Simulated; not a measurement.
System: MgBr2 (model structure).

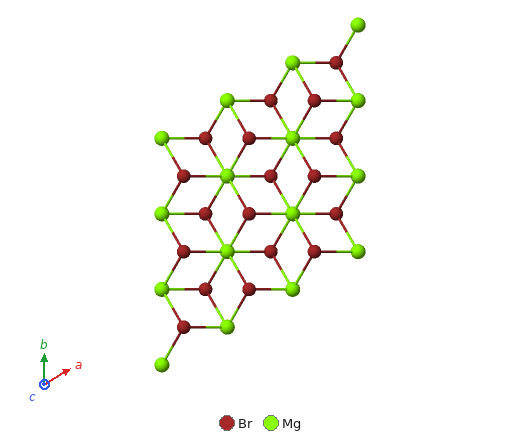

The structure (bromine red, magnesium green). 3×3×1 cells are drawn. Some periodic images of atoms are drawn too.

The cell holds 3 atoms: 2 Br and 1 Mg. Cell: a = 3.884 Å, b = 3.884 Å, c = 18.010 Å, α = 90.0°, β = 90.0°, γ = 60.0°. All Mn replaced by Mg in a single layer of MnBr2. Vacuum lies along c.

```
Br Mg
1.0
     3.88414    0.00000    0.00000
     1.94207    3.36376    0.00000
     0.00000    0.00000   18.01000
Br Mg
2 1
Direct
  0.66667 0.66667 0.41633
  0.33333 0.33333 0.58367
  0.00000 0.00000 0.50000
```

Level of theory: DFT, PBE, plane-wave PAW, default files, scalar-relativistic, ground state. Run with cutoff 420 eV, 8×8×1 k-mesh, Fermi-Dirac occupations, smearing width 0.05 eV, k spacing 0.25 Å⁻¹, paw, geometry relaxed.

Question: Give the electronic bands at this level of theory.

The 24 valence electrons fill 12 bands exactly, which allows a gap. On this path the gap is direct, 4.77 eV, with the valence top at Γ and the conduction bottom at Γ.

The electronic bands at the labelled points (eV, zero at the Fermi level; v1 is the highest filled band, c1 the lowest empty one):

| point | v4 | v3 | v2 | v1 | c1 | c2 | c3 | c4 |
| --- | --- | --- | --- | --- | --- | --- | --- | --- |
| Γ | -2.74 | -2.74 | -2.42 | -2.42 | 2.34 | 3.60 | 4.75 | 4.76 |
| M | -3.50 | -3.47 | -2.92 | -2.80 | 3.01 | 4.40 | 5.03 | 6.27 |
| K | -4.63 | -4.02 | -2.97 | -2.97 | 3.93 | 5.77 | 5.77 | 7.04 |
| Γ | -2.74 | -2.74 | -2.42 | -2.42 | 2.34 | 3.60 | 4.75 | 4.76 |

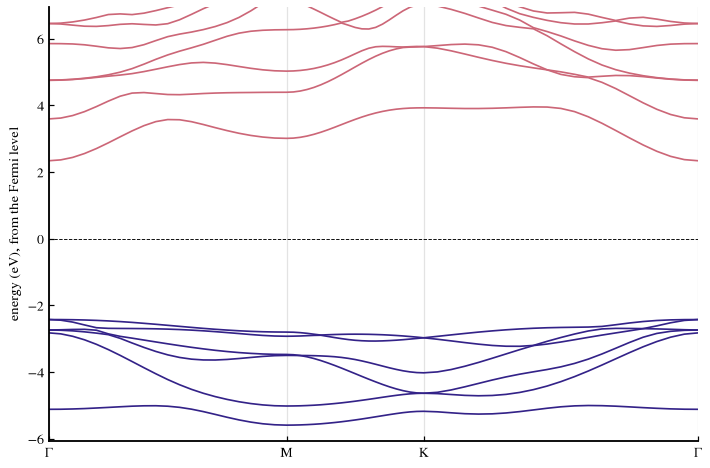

Electronic bands along the path; lines of filled and empty bands in two colours.

Run time: 2.6 s on 4 threads of Intel Xeon Platinum 8259CL at 2.50GHz (Skylake/Cascade Lake), shared host (SCF and bands, PBE, MgBr2, 3 atoms, k-mesh 8×8×1, cutoff 420 eV).

[Logs are printed without paths, hosts, clocks, repeated set-up lines and the standing remarks that a program may print on its own settings, such as how far it seeks lower states.]

[Hosts, paths, dates, database ids (printed as entryN), source tags and the programs' standing remarks are cut or masked in the printed files.]
